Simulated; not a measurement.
**V2H: symmetry broken, then relaxed**

This session takes V2H and sets out to disturb the structure and relax it again and break the symmetry and see whether a relaxation comes back.

The COD entry's cell or inner coordinates are ideal or old and differ from later refinements, so a difference from it is no clean test against experiment.

Program: an electronic-structure code. Level of theory: DFT PBE, scalar-relativistic, plane waves, PAW. These are calculated values, not measurements.

2 further runs of the same task are left out: 2 set aside as unsound or not needed.

## 1. Starting point

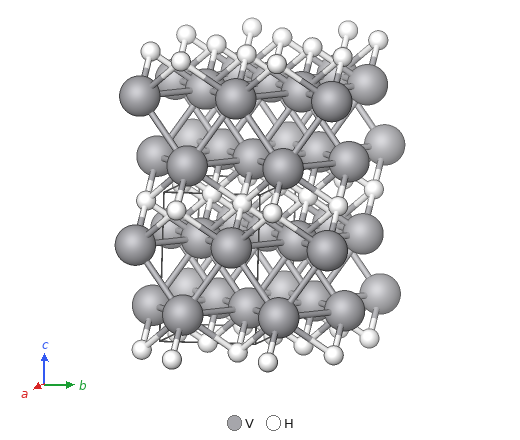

The starting structure, seen slightly off an axis (vanadium grey, hydrogen white). 2×2×2 cells are drawn. Atoms on the faces are drawn again on the opposite ones. The cell drawn here is the conventional one.

Coordinates:

```xyz
3
Lattice="2.2172 -1.4762 -0.0322 2.2172 1.4762 -0.0322 -0.4890 0.0000 4.4268" Properties=species:S:1:pos:R:3 pbc="T T T"
V     3.0576    0.0000    3.1914
V     0.8878    0.0000    1.1710
H     2.2172    0.0000   -0.0322
```

It is the result of an earlier relaxation at this level (volume 9.64 Å³/atom; gap on the mesh: none (metal)).

## 2. Zero of the scan

input.yaml reads:

```yaml
crystal:
  lattice:
    - [2.2172242902, -1.4761973146, -0.0321859929]
    - [2.2172242902, 1.4761973146, -0.0321859929]
    - [-0.4890056968, 0.0, 4.4267795537]
  atoms:
    - { symbol: V, position: [0.7702570566, 0.7702570566, 0.7321370903] }
    - { symbol: V, position: [0.2297429434, 0.2297429434, 0.2678629097] }
    - { symbol: H, position: [0.5, 0.5, 0.0] }
basis:
  ecutwfc: 420
kpoints:
  mp_grid: { grid: [14, 14, 8] }
hamiltonian:
  xc: pbe
scf:
  occupations: { method: gaussian, width: 0.15 }
output:
  forces: true
  stress: true
  eigenvalues: true
  write_density: true
  write_potential: true
  elf: true
  volumetric_format: npy
```

Command:

```
$ dft run input.yaml --threads 1 --pin off --max-ram 2560MiB --backend cpu --events-out ev --progress --plain --runs-dir out
```

Log:

```text
Warning: RAYON_NUM_THREADS=1 ignored (pool sized by the plan → 1); use --threads N
Engine: dft, aarch64-unknown-linux-gnu
Pseudopotentials: kind: paw
Pseudopotential: V, paw, valence charge 13, recommended cutoff 420 eV (normal), V.paw
Pseudopotential: H, paw, valence charge 1, recommended cutoff 420 eV (normal), H.paw
Functional definition: PBE
  parameter kappa = 0.804
  parameter beta = 0.06672455060314922
  exchange = pbe_x(kappa = kappa, mu = beta*pi^2/3)
  correlation = pbe_c(beta = beta)
Crystal: 3 atoms, lattice volume = 28.932 Å³
Basis set: ecut = 420 eV, 569 PW (Γ), exchange–correlation on 36×36×60 points (8 copies of the dense FFT grid, shifted against one another)
Bands: 18, of which v1, the nominal top of the filled ones, is band 14 counted from 1 (13 counted from 0)
Symmetry: 4 space group operations
Space group: C2/m (ITA 12), of the structure as read, at distance tolerance 3.1e-5 Å
k-points: 429 of 1568
Non-local potential: V, projectors of the file, l = 0: 3, l = 1: 2, l = 2: 3, l = 3: 1
Non-local potential: H, projectors of the file, l = 0: 2, l = 1: 1
PAW form: soft (Blöchl's): semilocal exchange-correlation on the pseudo side does not see the compensation charge
PAW one-centre angular grid: V, 590 points (default); XC on 64 Gauss nodes
PAW one-centre angular grid: H, 110 points (default); XC on 64 Gauss nodes
Initial density: superposition of atomic densities (neutral atoms: chi_scale 0, normalization atom), corrected by the library's trained network
Initial wavefunctions: pseudopotential atomic-orbital guess
Functional: x = pbe(κ = 0.804, μ = 0.2195149727645171), c = pbe(β = 0.06672455060314922)
SCF iter   1: F=—  HF=-5841.138021 eV  |F-HF|=—  |Δ(HF+E_count)|=         —  Δρ=3.33e-3  dr2=2.36e-3  ethr=1.77e-3  ⟨swp⟩=3.1  Hψ=26647  notcnv=0
preconditioner: auto → none  [metal: Δε(μ)=0.005 eV  Ē_g=4.254 eV  σ=0.150 eV  W_gap=0.02  n_scr=6 (ndim 8)  ℏωp=22.9 eV  f_vac=0.000  D(μ)=2.17/eV (n_scr^D=22)  sad-step TF]
SCF iter   2: F=—  HF=-5841.138470 eV  |F-HF|=—  |Δ(HF+E_count)|=   4.50e-4  Δρ=1.80e-3  dr2=9.24e-4  ethr=8.75e-6  ⟨swp⟩=1.0  Hψ=11154  notcnv=0
SCF iter   3: F=—  HF=-5841.138611 eV  |F-HF|=—  |Δ(HF+E_count)|=   1.40e-4  Δρ=4.72e-4  dr2=2.27e-4  ethr=3.42e-6  ⟨swp⟩=2.0  Hψ=10264  notcnv=0
SCF iter   4: F=—  HF=-5841.138549 eV  |F-HF|=—  |Δ(HF+E_count)|=   6.19e-5  Δρ=1.05e-4  dr2=1.31e-6  ethr=8.42e-7  ⟨swp⟩=2.0  Hψ=10074  notcnv=0
SCF iter   5: F=—  HF=-5841.138587 eV  |F-HF|=—  |Δ(HF+E_count)|=   3.78e-5  Δρ=2.17e-5  dr2=6.71e-8  ethr=4.86e-9  ⟨swp⟩=2.0  Hψ=11400  notcnv=0
SCF iter   6: F=-5841.138587 eV  HF=-5841.138587 eV  |F-HF|=9.28e-10  |Δ(HF+E_count)|=   2.55e-8  Δρ=4.35e-6  dr2=3.56e-9  ethr=2.49e-10  ⟨swp⟩=4.1  Hψ=37683  notcnv=0
SCF 1 converged in 6 iterations: F = -5841.138587 eV  dr2 = 3.56e-9
SCF converged after 6 iterations
Free energy (F): -5841.138587 eV
Harris-Foulkes:  -5841.138587 eV  (|F-HF|=9.28e-10)
Internal energy: -5841.114144 eV  (E = F + TS)
E sigma→0 (E₀):  -5841.126366 eV
Entropy (-TS):   -0.024442 eV (-8.147 meV/atom)
Fermi energy:    16.046373 eV
--- Per-component energies (eV) ---
  E_band       = -300.870130
  E_kinetic    = 688.075181
  E_local      = -1845.893210  (includes V_loc(G=0)·N_el)
  E_nonlocal   = -90.324460
  E_hartree    = 843.628229
  E_xc         = -270.935395
  E_vxc        = -343.829652  (∫ρ·V_xc dr)
  E_paw        = -2225.994553  (= ΣΔE_a)
  E_vpaw       = -396.156942  (= ΣTr[D̂ρ^β])
  E_aug_tail   = -0.000716  (compensation charges beyond the density's cutoff)
  E_ewald      = -2939.669220
  E_smearing   = -0.024442  (= −TS)
  E_closure    = -0.000000  (closes the sum)
  Σ components = -5841.138587   (vs F -5841.138587, Δ=0.00e0)
--- Forces (eV/Å), atoms counted from 1 ---
  atom   1  V      0.00271814     0.00000000     0.00163679
  atom   2  V     -0.00271814     0.00000000    -0.00163679
  atom   3  H      0.00000000     0.00000000     0.00000000
  max |Σ_I F_I| component: 2.17e-19 eV/Å
--- Stress (GPa, compression-positive) ---
        0.036195       0.000000      -0.115407
        0.000000      -0.069306       0.000000
       -0.115386       0.000000       0.011569
  P = ⅓ Tr σ = -0.0072 GPa (-0.072 kbar)
--- Band table (eV; the first three rows and the last of 429) ---
  k-point 0: bands = ["-47.8704", "-47.7022", "-22.0627", "-21.4736", "-21.2800", "-21.2727", "-21.2594", "-21.2439", "6.7908", "12.6349", "14.5205", "15.0594", "16.0632", "16.1822", "16.7073", "17.3642", "17.6113", "18.2410"]
  k-point 1: bands = ["-47.8655", "-47.7072", "-22.0365", "-21.4682", "-21.2996", "-21.2756", "-21.2654", "-21.2496", "6.8889", "12.4675", "14.4942", "15.0955", "16.1000", "16.1858", "16.7022", "17.3900", "17.5800", "18.1881"]
  k-point 2: bands = ["-47.8523", "-47.7208", "-21.9628", "-21.4537", "-21.3756", "-21.2817", "-21.2645", "-21.2621", "7.1512", "12.0111", "14.5015", "15.2021", "16.1060", "16.1860", "16.7887", "17.3966", "17.5480", "18.0600"]
  k-point 428: bands = ["-47.6966", "-47.6223", "-21.9667", "-21.8747", "-21.6846", "-21.6519", "-21.5114", "-21.4128", "9.7651", "13.4926", "14.0168", "14.1756", "16.3459", "16.5207", "17.0079", "17.2035", "19.2844", "19.5313"]
```

It took 12 s on 1 thread of Arm Neoverse V2, shared host; peak memory 0.43 GiB.

The maps below are laid out on this run's own conventional cell (a, b, c = 4.435, 2.952, 4.454 Å).

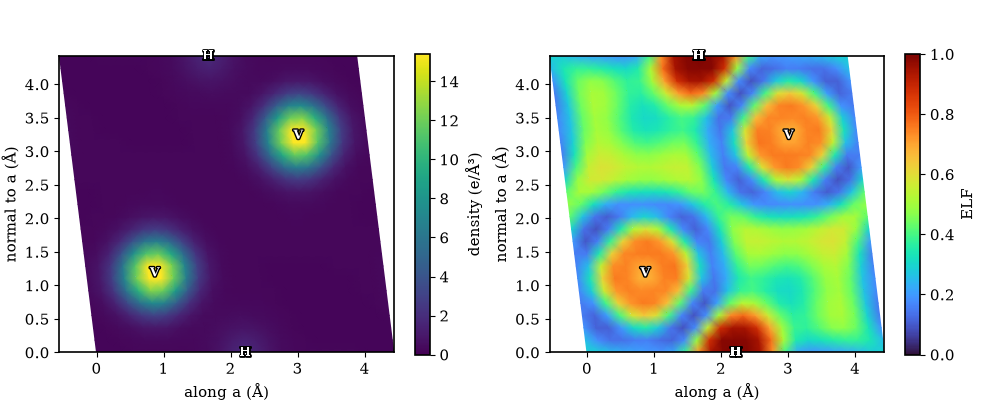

Density (left) and ELF (right) in a lattice plane of the grid's cell (edges 4.43 and 4.45 Å, at 0.000 of the third edge), which holds V and H. Only atoms in the plane are labelled. Both are smooth fields of the valence electrons: close to the nuclei they are not physical.

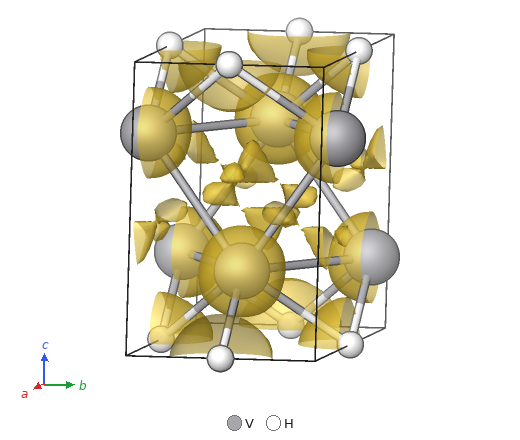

Surface of ELF = 0.53, drawn in one cell.

Maxima of ELF outside the ion cores: 1.00 at H; 0.59 between the atoms, 1.7 Å from V.

The reference gives a free energy of -5841.1386 eV, pressure -0.01 GPa, largest force 0.003 eV/Å and gap on the mesh none (metal).

## 3. Variant: starting moments, dr2_threshold 1.0e-09, spin_polarized true

input.yaml reads:

```yaml
crystal:
  lattice:
    - [2.2172242902, -1.4761973146, -0.0321859929]
    - [2.2172242902, 1.4761973146, -0.0321859929]
    - [-0.4890056968, 0.0, 4.4267795537]
  atoms:
    - { symbol: V, position: [0.7702570566, 0.7702570566, 0.7321370903], spin: 0.2 }
    - { symbol: V, position: [0.2297429434, 0.2297429434, 0.2678629097], spin: 0.2 }
    - { symbol: H, position: [0.5, 0.5, 0.0], spin: 0.2 }
basis:
  ecutwfc: 420
kpoints:
  mp_grid: { grid: [14, 14, 8] }
hamiltonian:
  xc: pbe
scf:
  occupations: { method: gaussian, width: 0.15 }
  convergence: { dr2_threshold: 1.0e-09 }
output:
  forces: true
  eigenvalues: true
  stress: true
magnetization:
  spin_polarized: true
```

Command:

```
$ dft run input.yaml --threads 1 --pin off --max-ram 2560MiB --backend cpu --events-out ev --progress --plain --runs-dir out
```

Log, cut to the lines that bear on the results:

```text
Warning: output.stress: scf.convergence.dr2_threshold = 1e-9 eV is looser than the 3e-10 eV advised for a printed stress (1e-10 eV for each atom of the cell: 3). What an SCF threshold leaves in a stress goes as its square root, and in the free energy as the threshold itself, and one [...]
Warning: RAYON_NUM_THREADS=1 ignored (pool sized by the plan → 1); use --threads N
[...]
[... 4 set-up lines as earlier in the session ...]
[...]
Crystal: 3 atoms, lattice volume = 28.932 Å³
Basis set: ecut = 420 eV, 569 PW (Γ), exchange–correlation on 36×36×60 points (8 copies of the dense FFT grid, shifted against one another)
Bands: 18, of which v1, the nominal top of the filled ones, is band 14 counted from 1 (13 counted from 0)
[... 2 set-up lines as earlier in the session ...]
Magnetic group: BNS 12.58 (UNI 65), of the structure as read, at distance tolerance 3.1e-5 Å
k-points: 429 of 1568
[...]
WARN: the starting moments were not kept: the SCF closed with an absolute magnetisation of 1.8e-6 μB, where they sum to 0.6 μB in size (3 sites). That is at most 0.1 of that sum. Measured as dr2_m measures the in/out step, that magnetisation stands 8.6e-13 eV from none, at or under the [...]
SCF converged after 12 iterations
Magnetization: 0.0000 μB (13.5000 up, 13.5000 down)
Absolute magnetization: 0.0000 μB (∫|ρ↑−ρ↓|, with the PAW one-centre terms)
Spin contamination: 0.0000 ħ² per cell (⟨S²⟩ above its minimum at these occupations)
Per-site moments (μB) at R_I (Å): [(4.2573257119248326e-7, 0.7396285372333861), (4.2573257116352384e-7, 0.739628537233386), (-1.2495709101954201e-7, 0.739628537233386)]
Free energy (F): -5841.138587 eV
[...]
E sigma→0 (E₀):  -5841.126366 eV
Entropy (-TS):   -0.024442 eV (-8.147 meV/atom)
Fermi energy:    16.046343 eV
[...]
--- Forces (eV/Å), atoms counted from 1 ---
  atom   1  V      0.00272218     0.00000000     0.00163684
  atom   2  V     -0.00272218     0.00000000    -0.00163684
  atom   3  H      0.00000000     0.00000000     0.00000000
[...]
--- Stress (GPa, compression-positive) ---
        0.036286       0.000000      -0.115483
        0.000000      -0.069241       0.000000
       -0.115483       0.000000       0.011650
  P = ⅓ Tr σ = -0.0071 GPa (-0.071 kbar)
--- Band table (eV; the first three rows and the last of 858) ---
  k-point 0 ↑: bands = ["-47.8705", "-47.7023", "-22.0628", "-21.4737", "-21.2801", "-21.2727", "-21.2595", "-21.2440", "6.7908", "12.6349", "14.5205", "15.0593", "16.0631", "16.1822", "16.7073", "17.3642", "17.6113", "18.2410"]
[...]
```

Run time: 32 s. Hardware: 1 thread of Arm Neoverse V2, shared host; peak memory 0.61 GiB.

```csv
run,ending,energy change,pressure (GPa),gap (eV),force (eV/Å),cycles,time
step 2,converged,0,0.0,0.00,0.00,6,12 s
variant,converged,0.0 meV/atom,0.0,0.00,0.00,12,32 s
```

With the changed spin polarisation and convergence setting the energy stays within 0.5 meV/atom: no moment survives, so both runs end on the same non-magnetic state.

## 4. The disturbance

Cell sheared at random, sigma 0.01, atoms nudged by 0.01 Å. Displacements in the unstrained cell, with the mean shift removed:

```csv
atom,ux (Å),uy (Å),uz (Å)
V1,-0.008,0.001,-0.011
V2,0.000,0.002,-0.005
H3,0.007,-0.003,0.015
```

Strain (xx, yy, zz, yz, xz, xy; engineering shear): (-0.0007, 0.0064, -0.0057, 0.0298, 0.0239, -0.0083).

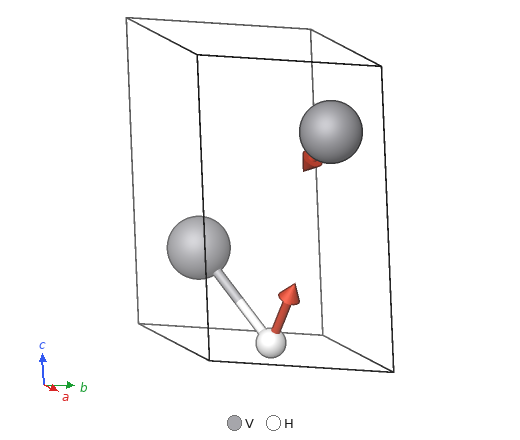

The displacements as arrows, enlarged. Each atom of the cell is drawn once.

## 5. Single point of the disturbed structure

input.yaml reads:

```yaml
crystal:
  lattice:
    - [2.221456045, -1.495282114, -0.0275190887]
    - [2.2092227865, 1.4759484904, 0.0164865559]
    - [-0.435794072, 0.0680076501, 4.3956912623]
  atoms:
    - { symbol: V, position: [0.7678285836, 0.7686209816, 0.7297077377] }
    - { symbol: V, position: [0.2291858705, 0.23021122, 0.2667818127] }
    - { symbol: H, position: [0.5029855459, 0.5011677984, 0.0035104495] }
basis:
  ecutwfc: 420
kpoints:
  mp_grid: { grid: [14, 14, 8] }
hamiltonian:
  xc: pbe
scf:
  occupations: { method: gaussian, width: 0.15 }
output:
  forces: true
  stress: true
  eigenvalues: true
```

Command:

```
$ dft run input.yaml --threads 1 --pin off --max-ram 2560MiB --backend cpu --events-out ev --progress --plain --runs-dir out
```

Log, cut to the lines that bear on the results:

```text
Warning: RAYON_NUM_THREADS=1 ignored (pool sized by the plan → 1); use --threads N
[...]
[... 4 set-up lines as earlier in the session ...]
[...]
Crystal: 3 atoms, lattice volume = 28.920 Å³
Basis set: ecut = 420 eV, 565 PW (Γ), exchange–correlation on 36×36×60 points (8 copies of the dense FFT grid, shifted against one another)
Bands: 18, of which v1, the nominal top of the filled ones, is band 14 counted from 1 (13 counted from 0)
Symmetry: 1 space group operations
Space group: P1 (ITA 1), of the structure as read, at distance tolerance 3.1e-5 Å
k-points: 788 of 1568 (time reversal used)
[...]
SCF iter   1: F=—  HF=-5841.124808 eV  |F-HF|=—  |Δ(HF+E_count)|=         —  Δρ=3.31e-3  dr2=1.85e-3  ethr=1.77e-3  ⟨swp⟩=3.1  Hψ=48939  notcnv=0
[...]
SCF iter   6: F=-5841.125518 eV  HF=-5841.125518 eV  |F-HF|=5.45e-9  |Δ(HF+E_count)|=   4.16e-8  Δρ=6.05e-6  dr2=8.53e-9  ethr=3.70e-10  ⟨swp⟩=3.7  Hψ=45031  notcnv=0
[...]
SCF converged after 6 iterations
Free energy (F): -5841.125518 eV
[...]
E sigma→0 (E₀):  -5841.113408 eV
Entropy (-TS):   -0.024220 eV (-8.073 meV/atom)
Fermi energy:    16.030568 eV
[...]
--- Forces (eV/Å), atoms counted from 1 ---
  atom   1  V      0.00901009    -0.01064662     0.02443058
  atom   2  V     -0.07401060     0.00524911     0.03154516
  atom   3  H      0.06500167     0.00539719    -0.05597506
[...]
--- Stress (GPa, compression-positive) ---
        1.263435       0.910833      -3.011738
        0.910829      -1.187621      -1.354745
       -3.011707      -1.354747       1.516709
  P = ⅓ Tr σ = 0.5308 GPa (5.308 kbar)
--- Band table (eV; the first three rows and the last of 788) ---
  k-point 0: bands = ["-47.8765", "-47.7010", "-22.0733", "-21.4905", "-21.3066", "-21.2834", "-21.2726", "-21.2116", "6.8125", "12.6359", "14.5693", "14.9905", "16.0195", "16.2181", "16.6101", "17.4533", "17.7374", "18.2164"]
[...]
```

It took 27 s on 1 thread of Arm Neoverse V2, shared host; peak memory 0.67 GiB.

## 6. Relaxation of the disturbed structure

Changes to input.yaml since step 5:

```diff
@@ -21 +21,5 @@
   eigenvalues: true
+relax:
+  adjacent_minimum: "off"
+  f_tol: 0.01
+  max_steps: 80
```

Command:

```
$ dft run input.yaml --threads 1 --pin off --max-ram 2560MiB --backend cpu --events-out ev --progress --plain --runs-dir out
```

Log, cut to the lines that bear on the results:

```text
Warning: output.stress: scf.convergence.dr2_threshold = 1e-7 eV (the SCF's general default) is looser than the 3e-10 eV advised for a printed stress (1e-10 eV for each atom of the cell: 3). What an SCF threshold leaves in a stress goes as its square root, and in the free energy as the [...]
Warning: RAYON_NUM_THREADS=1 ignored (pool sized by the plan → 1); use --threads N
[...]
[... 4 set-up lines as earlier in the session ...]
[...]
Crystal: 3 atoms, lattice volume = 28.920 Å³
Basis set: ecut = 420 eV, 565 PW (Γ), exchange–correlation on 36×36×60 points (8 copies of the dense FFT grid, shifted against one another)
Bands: 18, of which v1, the nominal top of the filled ones, is band 14 counted from 1 (13 counted from 0)
[... 2 set-up lines as earlier in the session ...]
[...]
Entropy (-TS):   -0.023434 eV (-7.811 meV/atom)
Fermi energy:    16.004160 eV
[...]
--- Forces (eV/Å), atoms counted from 1 ---
  atom   1  V      0.00266848     0.00155140    -0.00823311
  atom   2  V      0.00216013    -0.00347010     0.00118503
  atom   3  H     -0.00482861     0.00191863     0.00704799
[...]
--- Stress (GPa, compression-positive) ---
        0.426838       1.348583       0.033122
        1.348583       2.173042      -0.682620
        0.033122      -0.682620       1.242640
  P = ⅓ Tr σ = 1.2808 GPa (12.808 kbar)
--- Band table (eV; the first three rows and the last of 788) ---
  k-point 0: bands = ["-47.8976", "-47.7219", "-22.0982", "-21.5103", "-21.3254", "-21.3040", "-21.2929", "-21.2320", "6.8149", "12.6283", "14.2947", "15.1766", "15.9774", "16.2107", "16.5890", "17.4486", "17.7195", "18.2283"]
[...]
--- Relaxed structure (7 steps of the walk, 7 accepted, 0 SCFs on fresh bases) ---
  F+E_penalty+E_count = -5841.13423717 eV   max|allowed force component| = 8.233e-3 eV/Å
  atoms:
    - { symbol: V, position: [0.7966762647826142, 0.7280699365320162, 0.7290085845543036] }
    - { symbol: V, position: [0.2625822890492542, 0.2007543954310137, 0.26638139829024005] }
    - { symbol: H, position: [0.4407414461681317, 0.5711756680369701, 0.004610017055456361] }
```

Wall time 4 min (1 thread of Arm Neoverse V2, shared host); peak memory 0.71 GiB.

Relaxation path:

| step | E - E(step 1) (eV/cell) | largest force component (eV/Å) |
| --- | --- | --- |
| 1 | 0.0000 | 0.0740 |
| 2 | -0.0004 | 0.0108 |
| 3 | -0.0004 | 0.0075 |
| 4 | -0.0005 | 0.0090 |
| 5 | -0.0032 | 0.1480 |
| 6 | -0.0087 | 0.0082 |
| 7 | -0.0087 | 0.0082 |

Step 1 is the start.

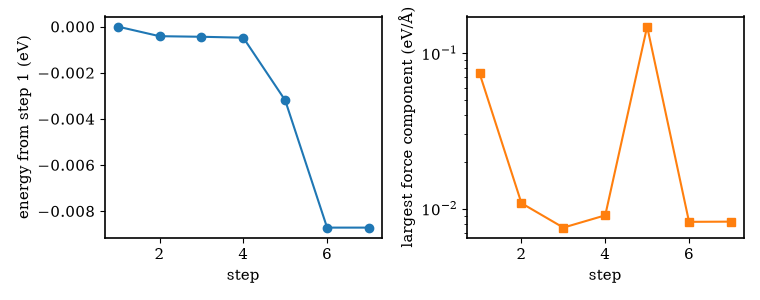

Energy and largest force along the relaxation.

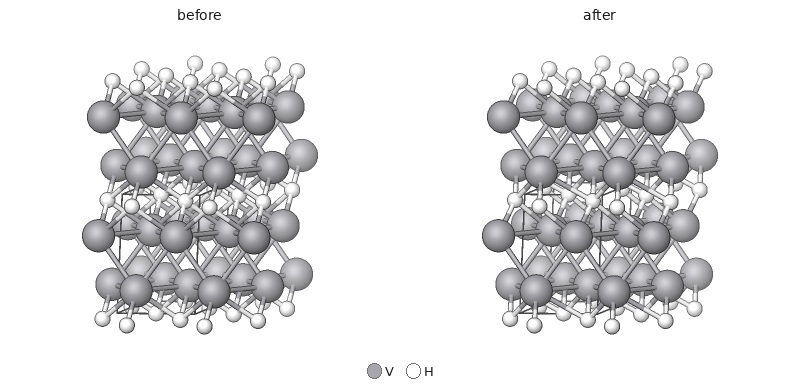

The structure before (left) and after (right) the relaxation, drawn at the same scale.

## 7. Breaking the symmetry

All atoms moved at random, sigma 0.25 Å a component, cell strained at random, sigma 0.06. Displacements in the unstrained cell, with the mean shift removed:

```csv
atom,ux (Å),uy (Å),uz (Å)
V1,0.034,0.105,-0.143
V2,0.177,0.002,-0.201
H3,-0.211,-0.107,0.344
```

Strain (xx, yy, zz, yz, xz, xy; engineering shear): (0.0167, -0.0525, 0.0040, -0.1568, -0.0082, -0.0714).

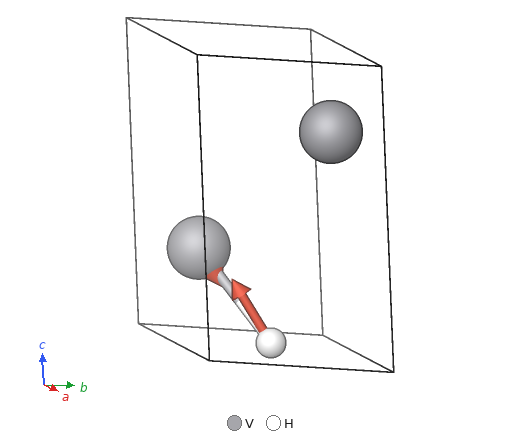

The displacements as arrows, enlarged. Each atom of the cell is drawn once.

(Continued in part 2 of 2.)
